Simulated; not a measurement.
# Fe₅B₂Si: which moments are parallel?

Fe₅B₂Si, tetragonal, space group I4/mcm (No. 140). Collinear spins, PBEsol. Red arrows stand for moments up, blue ones for moments down; the arrows' direction in space is only a way to draw them. Other atoms are drawn small. Thin lines mark a cell that repeats in the calculation.

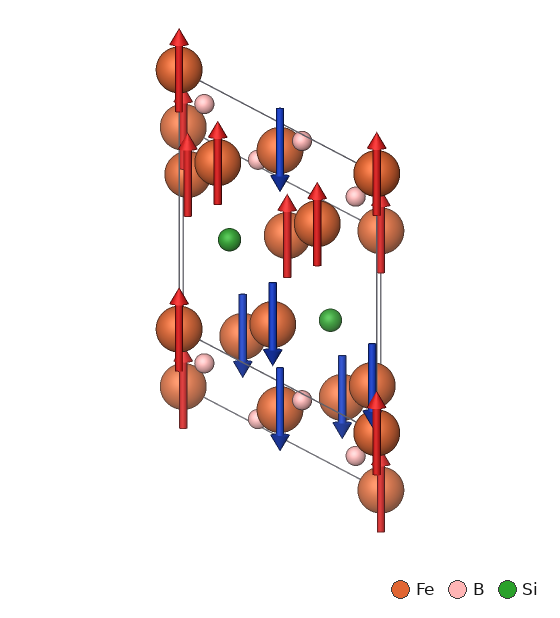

The Fe atoms carry 1.42 to 1.51 μB each, as the program attributes them to the atoms. Counted once each, as many moments point up as down, so the order is antiferromagnetic; the picture shows some atoms more than once. Whether this order is the lowest in energy takes runs of other orders to tell.

Measured cost: 22 s on 1 × NVIDIA GB200 (shared by up to 2 runs) with 32 threads of Arm Neoverse V2, shared host (SCF, PBEsol, spin-polarised, Fe5SiB2, 16 atoms, k-mesh 12×12×12, cutoff 420 eV).
